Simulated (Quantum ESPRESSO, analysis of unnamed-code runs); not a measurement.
**AlN (P6_3mc):V_N, the line between charges +1/0 (Quantum ESPRESSO)**

How strongly does a change of charge (+1/0) at V_N couple to the lattice of AlN (P6_3mc)? Model: a cell of 72 host atoms with 1 N taken out.

Calculated with Quantum ESPRESSO 7.5; Quantum ESPRESSO plane-wave DFT, PBE, JTH 2.0 PBE potentials; two charge states of a defect supercell and the line between their minima.

### 1. Set-up

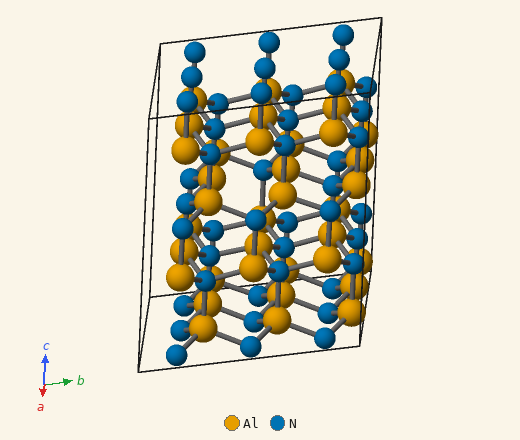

Start, viewed slightly off an axis; aluminium orange, nitrogen blue. Some periodic images of atoms are drawn too.

The cell holds 71 atoms: 36 Al and 35 N. Cell: a = 9.343 Å, b = 9.343 Å, c = 9.974 Å, α = 90.0°, β = 90.0°, γ = 120.0°. It derives from AlN. Nearest the centre at fractional (0.556, 0.444, 0.440): Al57 at 1.88 Å, Al26 at 1.91 Å, Al34 at 1.99 Å, Al33 at 2.03 Å, N59 at 3.04 Å, N39 at 3.07 Å, N28 at 3.07 Å, N32 at 3.08 Å. The cell carries charge +1.

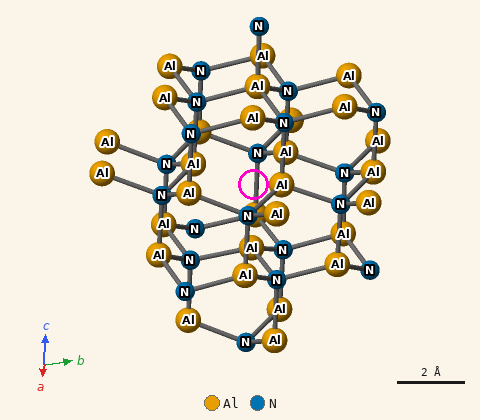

The atoms within 5 Å of the centre. A ring marks the centre wherever it is empty.

The host's cell was relaxed beforehand at this level; the supercell's shortest repeat is 9.3 Å, and it is sampled at the zone centre.

### 2. Relaxation at charge +1

Each charge is relaxed from slightly displaced atoms, without symmetry and at a held total moment; a net charge is offset by a uniform background.

File pw.in:

```
&CONTROL
  calculation = 'relax'
  prefix = 'pwscf'
  outdir = './tmp'
  pseudo_dir = './pseudo'
  tprnfor = .true.
  disk_io = 'low'
  nstep = 90
  forc_conv_thr = 0.00047
  etot_conv_thr = 0.0001
/
&SYSTEM
  ibrav = 0
  nat = 71
  ntyp = 2
  ecutwfc = 40
  ecutrho = 240
  nbnd = 149
  occupations = 'smearing'
  smearing = 'fd'
  degauss = 0.00073499
  tot_charge = 1
  nosym = .true.
/
&ELECTRONS
  conv_thr = 7d-08
  electron_maxstep = 100
  mixing_beta = 0.5
/
&IONS
  ion_dynamics = 'bfgs'
/
ATOMIC_SPECIES
Al    26.9815 Al.GGA_PBE-JTH.UPF
N     14.0070 N.GGA_PBE-JTH.UPF
CELL_PARAMETERS angstrom
   9.3429590223   -0.0000000008    0.0000000000
  -4.6714796612    8.0912399429    0.0000000000
   0.0000000000    0.0000000000    9.9740317763
ATOMIC_POSITIONS crystal
Al     0.2225011141    0.1116649414    0.2491362005
Al     0.1092598290    0.2213793288    0.4980571353
N      0.2235610667    0.1135956771    0.4397112901
N      0.1105689941    0.2231303203    0.1909882464
Al     0.2215289873    0.1093861555    0.7495044859
[... 2 atom lines left out ...]
N      0.1095588421    0.2198725591    0.6908594780
Al     0.2223006136    0.4440979001    0.2457635094
[... 1 atom line left out ...]
N      0.2193227670    0.4435587572    0.4389799220
[... 1 atom line left out ...]
Al     0.2229897763    0.4460839755    0.7486707981
[... 11 atom lines left out ...]
Al     0.5547217654    0.1109307540    0.2514389095
Al     0.4484620715    0.2191891893    0.4967769616
N      0.5565660739    0.1139355153    0.4398078131
N      0.4442837132    0.2228758730    0.1902698948
Al     0.5542061589    0.1090457891    0.7495311507
[... 2 atom lines left out ...]
N      0.4461286136    0.2222122133    0.6913288740
Al     0.5467997325    0.4476579191    0.2368539817
Al     0.4266948304    0.5527332740    0.4927814481
N      0.4467885567    0.5597170140    0.1892006891
Al     0.5547442181    0.4448252328    0.7502899232
[... 2 atom lines left out ...]
N      0.4435236642    0.5536006932    0.6908422955
Al     0.5550791549    0.7795798491    0.2498383495
[... 1 atom line left out ...]
N      0.5512994671    0.7756803093    0.4409971988
[... 1 atom line left out ...]
Al     0.5559867753    0.7762103463    0.7507200068
[... 4 atom lines left out ...]
Al     0.7755882646    0.2198535039    0.5014389912
[... 1 atom line left out ...]
N      0.7763601069    0.2216165957    0.1896089876
[... 4 atom lines left out ...]
Al     0.8862417988    0.4411797654    0.2506537381
Al     0.7779206895    0.5562177714    0.4938914516
N      0.8891191501    0.4434446633    0.4402366092
N      0.7748712381    0.5533010763    0.1924600356
Al     0.8883451068    0.4449851769    0.7494976603
[... 2 atom lines left out ...]
N      0.7802974305    0.5568171265    0.6910269167
Al     0.8867030973    0.7752158046    0.2509764811
Al     0.7791989684    0.8886280368    0.5003634199
N      0.8909139352    0.7793186736    0.4418371957
[... 4 atom lines left out ...]
N      0.7785362272    0.8904456245    0.6879794064
K_POINTS gamma
```

Command:

```sh
$ OMP_NUM_THREADS=1 mpirun -n 4 pw.x -in pw.in > pw.out
```

What it wrote:

```text
[shortened: banners, details of potentials and solvers, and blank lines are left out]
     file Al.GGA_PBE-JTH.UPF: wavefunction(s)  3S 0S 3P 0P renormalized
     file N.GGA_PBE-JTH.UPF: wavefunction(s)  0S 0P renormalized
     gamma-point specific algorithms are used
     bravais-lattice index     =            0
     lattice parameter (alat)  =      17.6556  a.u.
     unit-cell volume          =    5088.2316 (a.u.)^3
     number of atoms/cell      =           71
     number of atomic types    =            2
     number of electrons       =       282.00
     number of Kohn-Sham states=          149
     kinetic-energy cutoff     =      40.0000  Ry
     charge density cutoff     =     240.0000  Ry
     scf convergence threshold =      7.0E-08
     mixing beta               =       0.5000
     number of iterations used =            8  plain     mixing
     energy convergence thresh.=      1.0E-04
     force convergence thresh. =      4.7E-04
     Exchange-correlation= SLA PW PBX PBC
                           (   1   4   3   4   0   0   0)
     nstep                     =           90
     crystal axes: (cart. coord. in units of alat)
               a(1) = (   1.000000  -0.000000   0.000000 )
               a(2) = (  -0.500000   0.866025   0.000000 )
               a(3) = (   0.000000   0.000000   1.067545 )
     PseudoPot. # 1 for Al read from file:
     Al.GGA_PBE-JTH.UPF
     Pseudo is Projector augmented-wave + core cor, Zval =  3.0
     Shape of augmentation charge: SINC**2
     PseudoPot. # 2 for N  read from file:
     N.GGA_PBE-JTH.UPF
     Pseudo is Projector augmented-wave + core cor, Zval =  5.0
     Shape of augmentation charge: SINC**2
     atomic species   valence    mass     pseudopotential
     Al                3.00    26.98150     Al( 1.00)
     N                 5.00    14.00700     N ( 1.00)
     No symmetry found
     site n.     atom                  positions (alat units)
         1        Al     tau(   1) = (   0.1666686   0.0967047   0.2659642  )
         2        Al     tau(   2) = (  -0.0014298   0.1917201   0.5316985  )
         3        N      tau(   3) = (   0.1667632   0.0983767   0.4694117  )
         4        N      tau(   4) = (  -0.0009962   0.1932365   0.2038886  )
[...]
number of k points=     1  Fermi-Dirac smearing, width (Ry)=  0.0007
                       cart. coord. in units 2pi/alat
        k(    1) = (   0.0000000   0.0000000   0.0000000), wk =   2.0000000
     Dense  grid:   159875 G-vectors     FFT dimensions: (  90,  90,  96)
     Smooth grid:    86933 G-vectors     FFT dimensions: (  72,  72,  75)
     Check: negative core charge=   -0.000014
     starting charge     282.9173, renormalised to     282.0000
     Checking if some PAW data can be deallocated...
     Self-consistent Calculation
     iteration #  1     ecut=    40.00 Ry     beta= 0.50
     total energy              =   -2411.43538292 Ry
     estimated scf accuracy    <      22.96747749 Ry
     iteration #  2     ecut=    40.00 Ry     beta= 0.50
     total energy              =   -2417.43278506 Ry
     estimated scf accuracy    <       3.44033377 Ry
     iteration #  3     ecut=    40.00 Ry     beta= 0.50
     total energy              =   -2417.31537950 Ry
     estimated scf accuracy    <       0.23373714 Ry
[...]
[... 74 further cycles ...]
[...]
estimated scf accuracy    <       0.00000025 Ry
     iteration #  4     ecut=    40.00 Ry     beta= 0.50
     total energy              =   -2417.11555949 Ry
     estimated scf accuracy    <       0.00000003 Ry
     iteration #  5     ecut=    40.00 Ry     beta= 0.50
     total energy              =   -2417.11555950 Ry
     estimated scf accuracy    <          5.9E-09 Ry
     iteration #  6     ecut=    40.00 Ry     beta= 0.50
     End of self-consistent calculation
          k = 0.0000 0.0000 0.0000 ( 10846 PWs)   bands (ev):
    -8.0818  -7.2401  -7.2031  -6.9350  -6.9336  -6.8731  -6.8725  -6.8164
    -6.7633  -6.2939  -6.2927  -6.2886  -6.2640  -6.2629  -6.2514  -6.2507
    -6.1706  -6.1703  -6.1655  -6.1601  -6.0330  -5.8985  -5.7541  -5.6485
    -5.6476  -5.5739  -5.5734  -5.5355  -5.5271  -5.5180  -5.4780  -5.4772
[...]
the Fermi energy is     7.7235 ev
!    total energy              =   -2417.11555950 Ry
     total all-electron energy =     -2417.115559 Ry
     estimated scf accuracy    <          2.9E-10 Ry
     smearing contrib. (-TS)   =       0.00000000 Ry
     internal energy E=F+TS    =   -2417.11555950 Ry
     The total energy is F=E-TS. E is the sum of the following terms:
     one-electron contribution =     -42.94726857 Ry
     hartree contribution      =     210.37155151 Ry
     xc contribution           =    -282.68690357 Ry
     ewald contribution        =    -755.02575866 Ry
     one-center paw contrib.   =   -1546.82718022 Ry
     convergence has been achieved in   6 iterations
     Forces acting on atoms (cartesian axes, Ry/au):
     atom    1 type  1   force =    -0.00023679   -0.00052103    0.00014733
     atom    2 type  1   force =     0.00000229    0.00009564   -0.00008231
     atom    3 type  2   force =    -0.00000609    0.00001518   -0.00006418
     atom    4 type  2   force =     0.00020462    0.00004798   -0.00005558
[...]
Total force =     0.002791     Total SCF correction =     0.000040
     Energy error            =      1.7E-05 Ry
     Gradient error          =      5.5E-04 Ry/Bohr
     number of scf cycles    =  12
     number of bfgs steps    =  11
     energy             old  =   -2417.1155424225 Ry
     energy             new  =   -2417.1155594992 Ry
     CASE: energy            _new < energy            _old
     new trust radius        =       0.0022106021 bohr
     new conv_thr            =       0.0000000007 Ry
ATOMIC_POSITIONS (crystal)
Al               0.2204261027        0.1109613142        0.2480954397
Al               0.1093768464        0.2216550733        0.4996698737
N                0.2219461487        0.1124847008        0.4397778690
N                0.1103109306        0.2222448824        0.1900411613
[...]
Check: negative core charge=   -0.000014
     Self-consistent Calculation
     iteration #  1     ecut=    40.00 Ry     beta= 0.50
     total energy              =   -2417.11556954 Ry
     estimated scf accuracy    <       0.00000799 Ry
     iteration #  2     ecut=    40.00 Ry     beta= 0.50
     total energy              =   -2417.11557069 Ry
     estimated scf accuracy    <       0.00000080 Ry
     iteration #  3     ecut=    40.00 Ry     beta= 0.50
     total energy              =   -2417.11557088 Ry
     estimated scf accuracy    <       0.00000017 Ry
     iteration #  4     ecut=    40.00 Ry     beta= 0.50
     total energy              =   -2417.11557092 Ry
     estimated scf accuracy    <       0.00000002 Ry
     iteration #  5     ecut=    40.00 Ry     beta= 0.50
     total energy              =   -2417.11557092 Ry
     estimated scf accuracy    <          4.8E-09 Ry
     iteration #  6     ecut=    40.00 Ry     beta= 0.50
     End of self-consistent calculation
          k = 0.0000 0.0000 0.0000 ( 10846 PWs)   bands (ev):
    -8.0818  -7.2400  -7.2032  -6.9351  -6.9340  -6.8735  -6.8727  -6.8163
    -6.7630  -6.2935  -6.2929  -6.2885  -6.2643  -6.2632  -6.2519  -6.2510
    -6.1705  -6.1702  -6.1654  -6.1599  -6.0324  -5.8986  -5.7551  -5.6483
    -5.6479  -5.5737  -5.5733  -5.5350  -5.5270  -5.5180  -5.4781  -5.4773
[...]
the Fermi energy is     7.7232 ev
!    total energy              =   -2417.11557092 Ry
     total all-electron energy =     -2417.115571 Ry
     estimated scf accuracy    <          2.1E-10 Ry
     smearing contrib. (-TS)   =       0.00000000 Ry
     internal energy E=F+TS    =   -2417.11557092 Ry
     The total energy is F=E-TS. E is the sum of the following terms:
     one-electron contribution =     -42.94864131 Ry
     hartree contribution      =     210.37206550 Ry
     xc contribution           =    -282.68708313 Ry
     ewald contribution        =    -755.02471145 Ry
     one-center paw contrib.   =   -1546.82720054 Ry
     convergence has been achieved in   6 iterations
     Forces acting on atoms (cartesian axes, Ry/au):
     atom    1 type  1   force =    -0.00019211   -0.00023112    0.00008218
     atom    2 type  1   force =     0.00005548    0.00025422   -0.00003993
     atom    3 type  2   force =     0.00001904    0.00005347   -0.00006745
     atom    4 type  2   force =     0.00018919    0.00015077    0.00001940
[...]
Total force =     0.002211     Total SCF correction =     0.000031
     Energy error            =      1.1E-05 Ry
     Gradient error          =      4.1E-04 Ry/Bohr
     bfgs converged in  13 scf cycles and  12 bfgs steps
     (criteria: energy <  1.0E-04 Ry, force <  4.7E-04 Ry/Bohr)
     End of BFGS Geometry Optimization
     Final energy             =   -2417.1155709246 Ry
Begin final coordinates
ATOMIC_POSITIONS (crystal)
Al               0.2204261027        0.1109613142        0.2480954397
Al               0.1093768464        0.2216550733        0.4996698737
N                0.2219461487        0.1124847008        0.4397778690
N                0.1103109306        0.2222448824        0.1900411613
[...]
End final coordinates
   JOB DONE.
```

It took 3.1 min on 4 MPI ranks of Arm Neoverse V2, shared host; peak memory 0.58 GiB; 12 min of CPU time.

The steps of the relaxation:

| step | energy less that of the first step (eV) |
| --- | --- |
| 0 | 0.0000 |
| 1 | -0.7236 |
| 2 | -0.8400 |
| 3 | -0.8615 |
| 4 | -0.8768 |
| 5 | -0.8843 |
| 6 | -0.8888 |
| 7 | -0.8912 |
| 8 | -0.8924 |
| 9 | -0.8929 |
| 10 | -0.8932 |
| 11 | -0.8935 |
| 12 | -0.8936 |

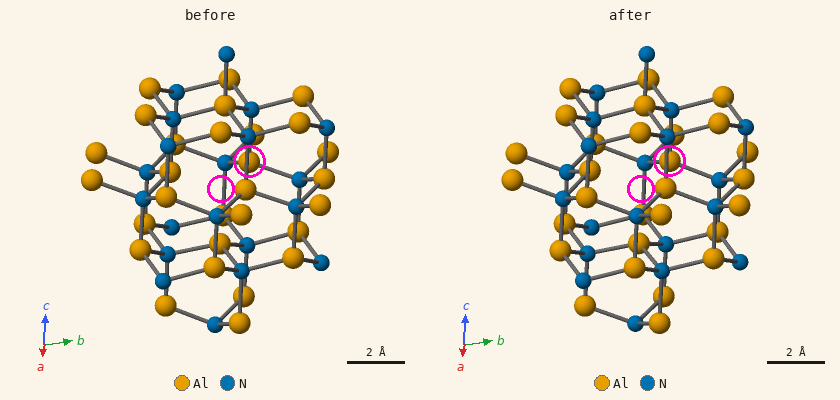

Before and after: the atoms that start within 5 Å of the centre. Al34, which moves most, is ringed if it is among them. A ring with no atom in it marks the empty centre.

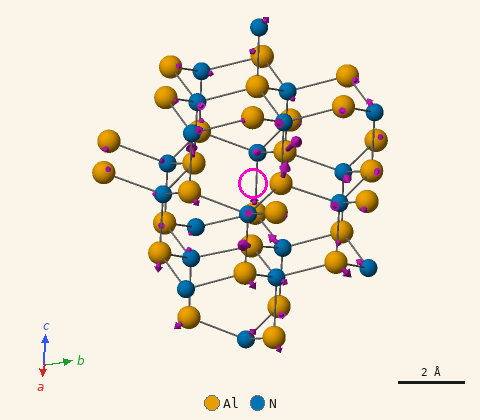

Displacements in the relaxation near the centre, exaggerated; the longest in the cell stands for 0.14 Å. A ring marks the centre wherever it is empty.

The atoms that moved most (Å):

| atom | dx | dy | dz | length |
| --- | --- | --- | --- | --- |
| Al34 | 0.115 | 0.041 | 0.073 | 0.142 |
| Al33 | 0.089 | -0.025 | 0.029 | 0.097 |
| Al57 | 0.026 | 0.012 | 0.063 | 0.069 |
| Al26 | -0.058 | -0.012 | 0.034 | 0.068 |
| N7 | 0.027 | 0.021 | 0.028 | 0.044 |
| N35 | -0.011 | -0.033 | 0.026 | 0.044 |
| Al64 | -0.001 | 0.031 | -0.029 | 0.042 |
| Al69 | -0.034 | -0.021 | 0.008 | 0.041 |

Levels next to the filling edge at the end (bands from 1, the run's own zero):

| spin | band | energy (eV) | filled by count |
| --- | --- | --- | --- |
| both | 137 | 6.550 | yes |
| both | 138 | 6.848 | yes |
| both | 139 | 6.848 | yes |
| both | 140 | 6.963 | yes |
| both | 141 | 7.029 | yes |
| both | 142 | 11.024 | no |
| both | 143 | 11.359 | no |
| both | 144 | 11.360 | no |
| both | 145 | 11.442 | no |
| both | 146 | 12.139 | no |

First to last step the energy falls by 0.894 eV; the largest move, 0.14 Å, is that of Al34.

### 3. Relaxation at charge 0

The state with one electron more starts from the ideal cell with other random displacements.

File pw.in:

```
&CONTROL
  calculation = 'relax'
  prefix = 'pwscf'
  outdir = './tmp'
  pseudo_dir = './pseudo'
  tprnfor = .true.
  disk_io = 'low'
  nstep = 90
  forc_conv_thr = 0.00047
  etot_conv_thr = 0.0001
/
&SYSTEM
  ibrav = 0
  nat = 71
  ntyp = 2
  ecutwfc = 40
  ecutrho = 240
  nbnd = 150
  occupations = 'smearing'
  smearing = 'fd'
  degauss = 0.00073499
  nspin = 2
  starting_magnetization(1) = 0.1667
  starting_magnetization(2) = 0.1
  tot_magnetization = 1
  nosym = .true.
/
&ELECTRONS
  conv_thr = 7d-08
  electron_maxstep = 100
  mixing_beta = 0.3
/
&IONS
  ion_dynamics = 'bfgs'
/
ATOMIC_SPECIES
Al    26.9815 Al.GGA_PBE-JTH.UPF
N     14.0070 N.GGA_PBE-JTH.UPF
CELL_PARAMETERS angstrom
   9.3429590223   -0.0000000008    0.0000000000
  -4.6714796612    8.0912399429    0.0000000000
   0.0000000000    0.0000000000    9.9740317763
ATOMIC_POSITIONS crystal
Al     0.2190750286    0.1115918132    0.2496152301
Al     0.1107521953    0.2222936613    0.4982543439
[... 23 atom lines left out ...]
Al     0.4381823564    0.2186124833    0.4858873398
[... 5 atom lines left out ...]
N      0.4453205378    0.2223474524    0.6899308974
Al     0.5463428227    0.4438246846    0.2561179730
Al     0.4402401879    0.5534491807    0.4978864042
N      0.4431437886    0.5526023427    0.1900975053
[... 21 atom lines left out ...]
Al     0.7690732959    0.5566340864    0.4908941527
[... 13 atom lines left out ...]
N      0.7781969055    0.8865683362    0.6920640509
K_POINTS gamma
```

What it wrote:

```text
[shortened: banners, details of potentials and solvers, and blank lines are left out]
[banner, memory and clock lines left out]
     file Al.GGA_PBE-JTH.UPF: wavefunction(s)  3S 0S 3P 0P renormalized
     file N.GGA_PBE-JTH.UPF: wavefunction(s)  0S 0P renormalized
     gamma-point specific algorithms are used
     one sub-group per band group will be used
     bravais-lattice index     =            0
     lattice parameter (alat)  =      17.6556  a.u.
     unit-cell volume          =    5088.2316 (a.u.)^3
     number of atoms/cell      =           71
     number of atomic types    =            2
     number of electrons       =       283.00 (up: 142.00, down: 141.00)
     number of Kohn-Sham states=          150
     kinetic-energy cutoff     =      40.0000  Ry
     charge density cutoff     =     240.0000  Ry
     scf convergence threshold =      7.0E-08
     mixing beta               =       0.3000
     number of iterations used =            8  plain     mixing
     energy convergence thresh.=      1.0E-04
     force convergence thresh. =      4.7E-04
     Exchange-correlation= SLA PW PBX PBC
                           (   1   4   3   4   0   0   0)
     nstep                     =           90
     crystal axes: (cart. coord. in units of alat)
               a(1) = (   1.000000  -0.000000   0.000000 )
               a(2) = (  -0.500000   0.866025   0.000000 )
               a(3) = (   0.000000   0.000000   1.067545 )
     PseudoPot. # 1 for Al read from file:
     Al.GGA_PBE-JTH.UPF
     Pseudo is Projector augmented-wave + core cor, Zval =  3.0
     Shape of augmentation charge: SINC**2
     PseudoPot. # 2 for N  read from file:
[...]
number of bfgs steps    =  14
     energy             old  =   -2416.3324106791 Ry
     energy             new  =   -2416.3324244226 Ry
     CASE: energy            _new < energy            _old
     new trust radius        =       0.0016583311 bohr
[...]
ATOMIC_POSITIONS (crystal)
Al               0.2208356245        0.1093963092        0.2478113933
[...]
Self-consistent Calculation
     iteration #  1     ecut=    40.00 Ry     beta= 0.30
     total energy              =   -2416.33243239 Ry
     estimated scf accuracy    <       0.00000493 Ry
     total magnetization       =     1.00 Bohr mag/cell
[...]
iteration #  7     ecut=    40.00 Ry     beta= 0.30
[...]
k = 0.0000 0.0000 0.0000 ( 10846 PWs)   bands (ev):
    -8.0954  -7.2404  -7.2086  -6.9055  -6.9025  -6.8962  -6.8852  -6.8835
[...]
k = 0.0000 0.0000 0.0000 ( 10846 PWs)   bands (ev):
    -8.0857  -7.2260  -7.2031  -6.8924  -6.8904  -6.8863  -6.8838  -6.8772
[...]
the spin up/dw Fermi energies are    10.7183    7.7319 ev
!    total energy              =   -2416.33243265 Ry
[...]
estimated scf accuracy    <          2.1E-10 Ry
[...]
total magnetization       =     1.00 Bohr mag/cell
     absolute magnetization    =     1.11 Bohr mag/cell
     convergence has been achieved in   7 iterations
     Forces acting on atoms (cartesian axes, Ry/au):
     atom    1 type  1   force =     0.00000456   -0.00007991   -0.00005651
[...]
Total force =     0.001815     Total SCF correction =     0.000027
[...]
bfgs converged in  16 scf cycles and  15 bfgs steps
[...]
End of BFGS Geometry Optimization
     Final energy             =   -2416.3324326545 Ry
[...]
ATOMIC_POSITIONS (crystal)
Al               0.2208356245        0.1093963092        0.2478113933
```

It took 8.9 min on 4 MPI ranks; peak memory 0.73 GiB.

Step by step:

| step | energy less that of the first step (eV) |
| --- | --- |
| 0 | 0.0000 |
| 1 | -0.6770 |
| 2 | -0.8943 |
| 3 | -0.9418 |
| 4 | -0.9831 |
| 5 | -1.0174 |
| 6 | -1.0286 |
| 7 | -1.0398 |
| 8 | -1.0439 |
| 9 | -1.0463 |
| 10 | -1.0473 |
| 11 | -1.0480 |
| 12 | -1.0484 |
| 13 | -1.0487 |
| 14 | -1.0489 |
| 15 | -1.0490 |

The atoms that moved most (Å):

| atom | dx | dy | dz | length |
| --- | --- | --- | --- | --- |
| Al33 | 0.078 | -0.078 | -0.129 | 0.170 |
| Al57 | 0.015 | 0.003 | 0.151 | 0.151 |
| Al34 | 0.095 | 0.027 | 0.079 | 0.126 |
| Al26 | 0.038 | 0.088 | 0.067 | 0.117 |
| N28 | -0.014 | -0.074 | -0.080 | 0.110 |
| N63 | 0.041 | 0.016 | 0.056 | 0.072 |
| Al30 | -0.026 | -0.028 | -0.057 | 0.069 |
| N58 | -0.064 | -0.009 | 0.002 | 0.065 |

(Part 1 of 2 ends here.)

[Logs are printed without paths, hosts, clocks, repeated set-up lines and the standing remarks that a program may print on its own settings, such as how far it seeks lower states.]

[Hosts, paths, dates, database ids (printed as entryN), source tags and the programs' standing remarks are cut or masked in the printed files.]
